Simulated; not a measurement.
# How the atoms sit in Cs₃ZnCl₅

Cs₃ZnCl₅ in the tetragonal space group I4/mcm, with a = 9.144 Å and c = 14.330 Å. This is the relaxed structure, by PBEsol.

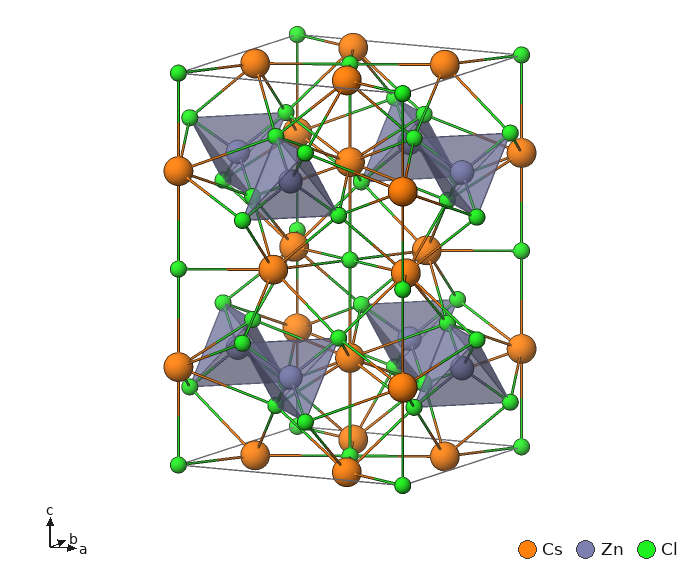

The Zn atoms sit inside the shaded polyhedra. Thin lines mark the conventional cell. Atoms beyond the cell are drawn where they complete the neighbours of those inside.

Of the 12 Cs atoms in the cell, 8 have eight Cl neighbours, four at 3.38–3.42 Å and four at 3.58 Å. The other 4 have ten Cl neighbours, two at 3.58 Å and eight at 3.78 Å. Each Zn has four Cl neighbours, 2.25 Å away, at the corners of a tetrahedron. No two ZnCl₄ tetrahedra have an atom in common. Taken together, the bonds run through the whole crystal in three dimensions.

With 4 formula units in a cell of 1198.2 Å³ the density is 3.56 g/cm³. The run says nothing on whether this crystal structure is the stable one.

Run time: 2 min on 2 threads of Arm Neoverse V1, shared host (cell relaxation, PBEsol, Cs3ZnCl5, 18 atoms, k-mesh 4×4×4, cutoff 420 eV).
